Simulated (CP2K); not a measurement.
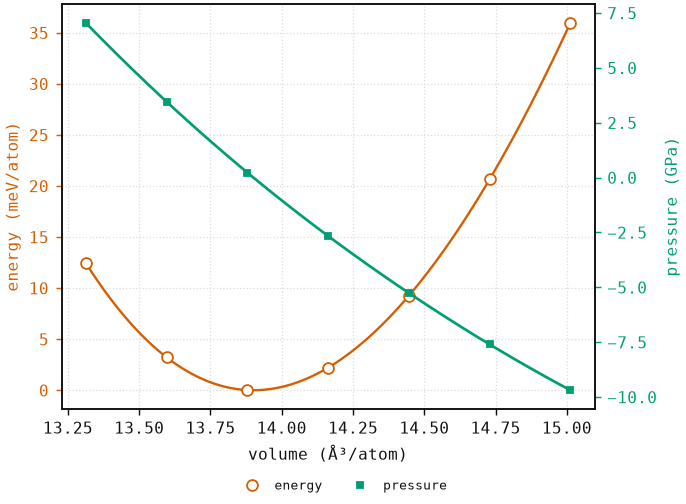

The plot gives the computed energy and pressure against volume for TiSi₂, space group Immm (No. 71).

Cell as given: a = 4.779 Å, b = 4.779 Å, c = 4.779 Å, α = 144.10°, β = 138.02°, γ = 56.40°; 3 atoms.

How it was computed, with CP2K 2026.2: DFT in Gaussian orbitals with a plane-wave density, no spin polarisation; energies at scaled volumes of the given cell, shape and fractions fixed, counted from the fit's minimum, third-order Birch-Murnaghan fit. Level: PBEsol.

k mesh 12×12×12; occupations Fermi–Dirac; smearing width 0.05 eV; potentials GTH PBE with UZH TZVP basis; density cutoff 6123 eV; program settings ngrids 5, basis sets Ti TZVP-MOLOPT-PBE-GTH-q12, basis sets Si TZVP-MOLOPT-PBE-GTH-q4, cutoff ry 450 Ry, rel cutoff ry 60 Ry.

### How stiff is the solid, and where is its volume at rest?

A third-order Birch–Murnaghan fit gives V0 = 13.90 Å³/atom, B0 = 149 GPa and B′ = 4.3.

### How does the pressure vary with volume?

It falls from 7.05 GPa at volume 13.31 Å³/atom to −9.69 GPa at 15.01 Å³/atom, and changes sign near 13.90 Å³/atom.

Limits of the calculation: shape and atomic fractions are frozen while scaling, which makes layered, chain and framework solids too stiff.

Timing: the PBEsol equation of state behind this (3 atoms in its input) needed 22 min on one thread of Arm Neoverse V2. The host was shared, so the time is rough.
